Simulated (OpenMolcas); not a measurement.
## Cu³⁺: multiconfigurational calculation

System: Cu³⁺, among 6 point charges of −2.2 e at 1.84 Å, octahedron (Oh), whose field is part of the energies.
Method: state-averaged CASSCF, active space 8 electrons in the shell 3d, basis ANO-RCC-VDZP, DKH2 scalar Hamiltonian, spin-orbit coupling by RASSI with atomic mean-field integrals (OpenMolcas).

**Input**
```
&GATEWAY
Coord
1

Cu 0.0 0.0 0.0
Basis=ANO-RCC-VDZP
Group=XYZ
NoMove
AngMom=0.0 0.0 0.0
AMFI
XField
3 Angstrom 0
1.840000 0.000000 0.000000 -2.200000
0.000000 1.840000 0.000000 -2.200000
0.000000 0.000000 1.840000 -2.200000
&SEWARD
&RASSCF
FileOrb=start.orb
Symmetry=1
Spin=3
nActEl=8 0 0
Inactive=3 6
Ras2=5 0
CIRoot=10 10 1
SDav=10
CIMx=300
Iter=120 100
PrWF=0.3
OrbListing=Nothing
MaxOrb=0
>>> COPY $Project.JobIph JOB001
&RASSCF
FileOrb=start.orb
Symmetry=1
Spin=1
nActEl=8 0 0
Inactive=3 6
Ras2=5 0
CIRoot=15 15 1
SDav=15
CIMx=300
Iter=120 100
PrWF=0.3
OrbListing=Nothing
MaxOrb=0
>>> COPY $Project.JobIph JOB002
&RASSI
NrOfJobIphs=2 10 15
1 2 3 4 5 6 7 8 9 10
1 2 3 4 5 6 7 8 9 10 11 12 13 14 15
IphNames
JOB001
JOB002
EJob
SpinOrbit
DIPRint=1.0
SOCoupling=1000.0
Subsets=2
Property=9
'ANGMOM' 1 'ANGMOM' 2 'ANGMOM' 3 'MLTPL  1' 1 'MLTPL  1' 2 'MLTPL  1' 3
'AMFI' 1 'AMFI' 2 'AMFI' 3
SOProperty=3
'ANGMOM' 1 'ANGMOM' 2 'ANGMOM' 3
```

The file start.orb holds starting orbitals from an earlier step. A driver script formed the levels outside the program, from RASSI's spin-orbit matrix and the active-space energies, averaged over the components of each term or state.

Run as:
```bash
OMP_NUM_THREADS=1 MOLCAS_MEM=1689 MOLCAS_PROJECT=a pymolcas a.inp > a.log  # once for each step of the input, in one work folder
```

**The program's output (extracts)**
```
--- SEWARD ---
Basis set label: CU.ANO-RCC...5S4P2D1F.

      Electronic valence basis set:
      ------------------
      Associated Effective Charge  29.000000 au
      Associated Actual Charge     29.000000 au
      Nuclear Model: Point charge

      Shell  nPrim  nBasis  Cartesian Spherical Contaminant
         s      21       5        X
         p      15       4        X
         d      10       2                 X
         f       6       1                 X
                  Relativistic Douglas-Kroll-Hess integrals:
                    - DKH order of Hamiltonian: 2
                    - DKH order of Properties : 0
                  Atomic mean-field integrals
--- RASSCF ---
Wave function specifications:
      -----------------------------

      Number of closed shell electrons          18
      Number of electrons in active shells       8
      Max number of holes in RAS1 space          0
      Max nr of electrons in RAS3 space          0
      Number of inactive orbitals                9
      Number of active orbitals                  5
      Number of secondary orbitals              20
      Spin quantum number                      1.0
      State symmetry                             1
Orbital specifications:
      -----------------------

      Symmetry species                           1   2
                                                ag  au
      Frozen orbitals                            0   0
      Inactive orbitals                          3   6
      Active orbitals                            5   0
      RAS1 orbitals                              0   0
      RAS2 orbitals                              5   0
      RAS3 orbitals                              0   0
      Secondary orbitals                         7  13
      Deleted orbitals                           0   0
      Number of basis functions                 15  19
      Number of CSFs                            10
      Number of root(s) required                10
      Iter CI   SX   CI       RASSCF       Energy    max ROT     max BLB   max BLB  Level Ln srch  Step   QN
          iter iter root      energy       change     param      element    value   shift minimum  type update
 Nr of preliminary CI iterations:   1
      Total energies have been shifted. Add                -1000.00 au
        1   1    6    0  -661.87167233    0.00E+00  -1.53E-01*   8  15 1  7.89E-01*  0.00   0.00    SX    NO
        2   1    6    0  -662.16899840   -2.97E-01* -7.12E-02    6  12 2  4.83E-01*  0.48   0.00    SX    NO
        3   1    6    0  -662.24756446   -7.86E-02* -4.41E-02    5  11 2 -2.15E-01*  0.14   0.00    SX    NO
        4   1    6    0  -662.26241358   -1.48E-02*  3.12E-02    4  10 2  1.56E-01*  0.34   0.00    SX    NO
        5   1    5    0  -662.27171487   -9.30E-03* -1.18E-02    4  10 2 -1.04E-01*  0.20   0.61    QN   YES
        6   1    5    0  -662.27849454   -6.78E-03*  2.73E-04    5  11 2 -3.24E-03*  0.25   1.02    QN   YES
        7   1    4    0  -662.27849809   -3.56E-06*  4.27E-05    5  11 2 -2.49E-04*  0.25   1.07    QN   YES
        8   1    3    0  -662.27849815   -5.93E-08* -1.40E-05    4  11 1 -5.40E-05   0.25   1.20    QN   YES
        9   1    3    0  -662.27849816   -2.85E-09  -1.22E-06    6  12 2  8.97E-06   0.25   1.06    QN   YES
      Convergence after  9 iterations
       10   1    3    0  -662.27849816   -3.71E-11  -1.22E-06    5  11 2  1.45E-06   0.25   1.06    QN   YES
      Natural orbitals and occupation numbers for root  1
      sym 1:   2.000000   2.000000   1.000000   2.000000   1.000000
      Natural orbitals and occupation numbers for root  2
      sym 1:   1.672980   2.000000   1.672980   1.327020   1.327020
      Natural orbitals and occupation numbers for root  3
      sym 1:   1.619329   1.380671   1.380671   2.000000   1.619329
::    RASSCF root number  1 Total energy:  -1662.33290295
::    RASSCF root number  2 Total energy:  -1662.31267005
::    RASSCF root number  3 Total energy:  -1662.31267005
::    RASSCF root number  4 Total energy:  -1662.31267005
::    RASSCF root number  5 Total energy:  -1662.29692485
::    RASSCF root number  6 Total energy:  -1662.29692485
::    RASSCF root number  7 Total energy:  -1662.29692485
::    RASSCF root number  8 Total energy:  -1662.20776464
::    RASSCF root number  9 Total energy:  -1662.20776464
::    RASSCF root number 10 Total energy:  -1662.20776464
--- RASSCF ---
Wave function specifications:
      -----------------------------

      Number of closed shell electrons          18
      Number of electrons in active shells       8
      Max number of holes in RAS1 space          0
      Max nr of electrons in RAS3 space          0
      Number of inactive orbitals                9
      Number of active orbitals                  5
      Number of secondary orbitals              20
      Spin quantum number                      0.0
      State symmetry                             1
Orbital specifications:
      -----------------------

      Symmetry species                           1   2
                                                ag  au
      Frozen orbitals                            0   0
      Inactive orbitals                          3   6
      Active orbitals                            5   0
      RAS1 orbitals                              0   0
      RAS2 orbitals                              5   0
      RAS3 orbitals                              0   0
      Secondary orbitals                         7  13
      Deleted orbitals                           0   0
      Number of basis functions                 15  19
      Number of CSFs                            15
      Number of root(s) required                15
      Iter CI   SX   CI       RASSCF       Energy    max ROT     max BLB   max BLB  Level Ln srch  Step   QN
          iter iter root      energy       change     param      element    value   shift minimum  type update
 Nr of preliminary CI iterations:   1
      Total energies have been shifted. Add                -1000.00 au
        1   1    3    0  -662.18192994    0.00E+00  -2.92E-03    8  15 1 -1.28E-02*  0.25   0.00    SX    NO
        2   1    5    0  -662.18202919   -9.92E-05*  1.42E-03    6  10 2 -1.00E-02*  0.24   0.00    SX    NO
        3   1    5    0  -662.18205204   -2.28E-05*  1.12E-03    6  10 2  5.25E-03*  0.25   0.00    SX    NO
        4   1    5    0  -662.18206262   -1.06E-05* -7.67E-04    6  10 2 -4.05E-03*  0.24   0.00    SX    NO
        5   1    5    0  -662.18206782   -5.19E-06*  3.17E-04    6  10 2  2.80E-03*  0.25   0.59    LS   YES
        6   1    3    0  -662.18207302   -5.20E-06* -3.90E-06    6  10 2 -3.52E-05   0.24   1.00    QN   YES
        7   1    3    0  -662.18207302   -9.22E-10  -8.78E-07    6  10 2 -7.58E-06   0.24   1.24    QN   YES
      Convergence after  7 iterations
        8   1    3    0  -662.18207302   -3.77E-11  -8.78E-07    8  15 1 -5.97E-08   0.24   1.24    QN   YES
      Natural orbitals and occupation numbers for root  1
      sym 1:   1.945452   1.949226   1.157948   1.789425   1.157948
      Natural orbitals and occupation numbers for root  2
      sym 1:   1.843950   1.999977   1.157948   1.840176   1.157948
      Natural orbitals and occupation numbers for root  3
      sym 1:   1.442714   1.371271   1.845077   1.629240   1.711698
::    RASSCF root number  1 Total energy:  -1662.23781946
::    RASSCF root number  2 Total energy:  -1662.23781946
::    RASSCF root number  3 Total energy:  -1662.22319263
::    RASSCF root number  4 Total energy:  -1662.22319263
::    RASSCF root number  5 Total energy:  -1662.22319263
::    RASSCF root number  6 Total energy:  -1662.18751690
::    RASSCF root number  7 Total energy:  -1662.18291175
::    RASSCF root number  8 Total energy:  -1662.18291175
::    RASSCF root number  9 Total energy:  -1662.18291175
::    RASSCF root number 10 Total energy:  -1662.17441565
::    RASSCF root number 11 Total energy:  -1662.17441565
::    RASSCF root number 12 Total energy:  -1662.17085821
::    RASSCF root number 13 Total energy:  -1662.17085821
::    RASSCF root number 14 Total energy:  -1662.17085821
::    RASSCF root number 15 Total energy:  -1661.98822041
--- RASSI ---
SPIN-FREE ENERGIES:
  (Shifted by EMIN (a.u.) =      -1662.3329029489)

 SF State       Relative EMIN(au)   Rel lowest level(eV)    D:o, cm**(-1)      L_eff

     1             0.0000000000        0.0000000000              0.0000         3.0
     2             0.0202329000        0.5505652577           4440.6083         3.0
     3             0.0202329000        0.5505652577           4440.6083         3.0
     4             0.0202329000        0.5505652577           4440.6083         3.0
     5             0.0359780957        0.9790138595           7896.2793         3.0
     6             0.0359780957        0.9790138595           7896.2793         3.0
     7             0.0359780957        0.9790138595           7896.2793         3.0
    11             0.0950834848        2.5873534311          20868.4128         2.2
    12             0.0950834848        2.5873534311          20868.4128         2.2
    13             0.1097103153        2.9853697658          24078.6310         2.1
    14             0.1097103153        2.9853697658          24078.6310         2.1
    15             0.1097103153        2.9853697658          24078.6310         2.1
    10             0.1251383132        3.4051869734          27464.6851         1.0
     8             0.1251383132        3.4051869734          27464.6851         1.0
     9             0.1251383132        3.4051869734          27464.6851         1.0
    16             0.1453860471        3.9561558828          31908.5491         4.0
    17             0.1499911956        4.0814683574          32919.2624         4.0
    18             0.1499911956        4.0814683574          32919.2624         4.0
    19             0.1499911956        4.0814683574          32919.2624         4.0
    20             0.1584872940        4.3126589732          34783.9404         3.9
    21             0.1584872940        4.3126589732          34783.9404         3.9
    22             0.1620447396        4.4094619985          35564.7095         3.9
    23             0.1620447396        4.4094619985          35564.7095         3.9
    24             0.1620447396        4.4094619985          35564.7095         3.9
    25             0.3446825415        9.3792897703          75649.0737         0.1
     Dipole printing threshold changed to   1.00000000E+00
Eigenvalues of complex Hamiltonian:
   -----------------------------------
  (Shifted by EMIN (a.u.) =      -1662.3329029489)

 SO State       Relative EMIN(au)   Rel lowest level(eV)    D:o, cm**(-1)     J-value

     1            -0.0017864130        0.0000000000              0.0000         2.8
     2            -0.0017864130        0.0000000000              0.0000         2.9
     3            -0.0017864130        0.0000000000              0.0000         2.9
     4             0.0166474568        0.5016111500           4045.7668         2.9
     5             0.0166474568        0.5016111500           4045.7668         3.2
     6             0.0179190072        0.5362118009           4324.8398         2.9
     7             0.0179190072        0.5362118009           4324.8398         2.9
     8             0.0179190072        0.5362118009           4324.8398         3.0
     9             0.0217368603        0.6401008756           5162.7617         2.4
    10             0.0217368603        0.6401008756           5162.7617         2.3
    11             0.0217368603        0.6401008756           5162.7617         2.3
    12             0.0223481926        0.6567360751           5296.9337         2.4
    13             0.0294595854        0.8502469312           6857.7040         3.2
    14             0.0339114345        0.9713879153           7834.7719         2.7
    15             0.0339114345        0.9713879153           7834.7719         2.6
    16             0.0339114345        0.9713879153           7834.7719         2.7
    17             0.0398764313        1.1337037474           9143.9374         2.0
    18             0.0398764313        1.1337037474           9143.9374         2.0
    19             0.0398764313        1.1337037474           9143.9374         2.1
    20             0.0406797257        1.1555625013           9320.2401         2.0
    21             0.0406797257        1.1555625012           9320.2401         1.5
    22             0.0948389954        2.6293113094          21206.8259         1.9
    23             0.0948389954        2.6293113094          21206.8259         1.6
    24             0.1075252376        2.9745215464          23991.1342         1.8
    25             0.1075252376        2.9745215464          23991.1342         1.3
    26             0.1075252376        2.9745215464          23991.1342         1.7
    27             0.1240283066        3.4235929290          27613.1392         2.0
    28             0.1240283066        3.4235929290          27613.1392         1.1
    29             0.1256616770        3.4680392038          27971.6226         1.8
    30             0.1256616770        3.4680392038          27971.6226         1.1
    31             0.1256616770        3.4680392038          27971.6226         1.8
    32             0.1272552228        3.5114017924          28321.3654         0.7
    33             0.1272552228        3.5114017924          28321.3654         1.0
    34             0.1272552228        3.5114017924          28321.3654         0.7
    35             0.1288545097        3.5549206071          28672.3684         0.1
    36             0.1455626426        4.0095720654          32339.3797         3.2
    37             0.1501395475        4.1341159906          33343.8942         3.5
    38             0.1501395475        4.1341159906          33343.8942         2.6
    39             0.1501395475        4.1341159906          33343.8942         3.4
    40             0.1587256034        4.3677544740          35228.3156         2.8
    41             0.1587256034        4.3677544740          35228.3156         3.3
Weights of the five most important spin-orbit-free states for each spin-orbit state.

 SO State  Total energy (au)           Spin-free states, spin, and weights
 -------------------------------------------------------------------------------------------------------
    1        -0.001786       1 1.0  0.9306    3 1.0  0.0303    2 1.0  0.0259    4 1.0  0.0115    6 1.0  0.0004
    2        -0.001786       1 1.0  0.9306    3 1.0  0.0309    4 1.0  0.0231    2 1.0  0.0137    5 1.0  0.0004
    3        -0.001786       1 1.0  0.9306    4 1.0  0.0331    2 1.0  0.0281    3 1.0  0.0064    7 1.0  0.0005
    4         0.016647       4 1.0  0.3250    2 1.0  0.3205    3 1.0  0.2623    7 1.0  0.0343    6 1.0  0.0316
    5         0.016647       3 1.0  0.3429    2 1.0  0.2847    4 1.0  0.2802    5 1.0  0.0359    6 1.0  0.0283
    6         0.017919       4 1.0  0.4639    2 1.0  0.2801    3 1.0  0.1801    7 1.0  0.0342    5 1.0  0.0288
    7         0.017919       2 1.0  0.5002    4 1.0  0.2267    3 1.0  0.1972    7 1.0  0.0352    6 1.0  0.0286
    8         0.017919       3 1.0  0.5467    4 1.0  0.2335    2 1.0  0.1439    5 1.0  0.0350    6 1.0  0.0344
    9         0.021737       4 1.0  0.4226    3 1.0  0.3924    2 1.0  0.0682    1 1.0  0.0672    5 1.0  0.0224
   10         0.021737       2 1.0  0.3843    4 1.0  0.3749    3 1.0  0.1241    1 1.0  0.0672    7 1.0  0.0274
   11         0.021737       2 1.0  0.4308    3 1.0  0.3668    4 1.0  0.0857    1 1.0  0.0672    6 1.0  0.0180
   12         0.022348       3 1.0  0.3333    4 1.0  0.3333    2 1.0  0.3333    1 1.0  0.0000    6 1.0  0.0000
```

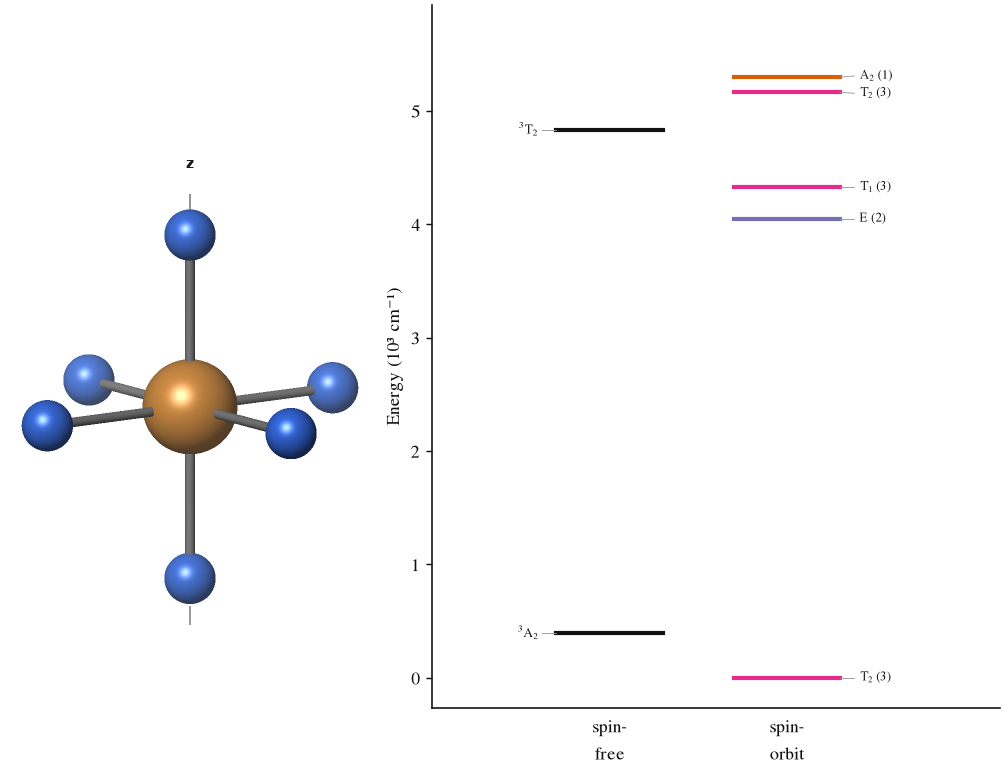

Cu³⁺ (3d⁸) among 6 point charges of −2.2 e at 1.84 Å, arranged as: octahedron (Oh), with its levels. Labels give the representation in O, Td, D4 or D3 as the site allows (double group for half-integer spin) where it could be assigned and, in brackets, the degeneracy; spin-free states, where drawn, share the zero of the spin-orbit levels. The ground level is T₂, 3-fold degenerate, 100 % from states of spin multiplicity 3. The next level lies at 4,050 cm⁻¹ (E). The lowest spin-free state is ³A₂, from the free-ion F term; of the same spin there follows at 4,440 cm⁻¹ (³T₂) above it.

**Summary**

- outcome: converged
- energy of the lowest spin-free term: −1662.33290 hartree
- energy of the lowest spin-orbit level: −1662.33469 hartree
- largest spread among components of a term: 0.0 cm⁻¹
- hardware: 1 thread of Arm Neoverse V2, 24 GiB of memory available, shared host
- wall time: 4.4 s

**Remarks**

Without dynamic correlation the splittings between terms come out too large, often by 20 to 50 %. Limits: point charges lack covalency, field too small at true ligand charges.
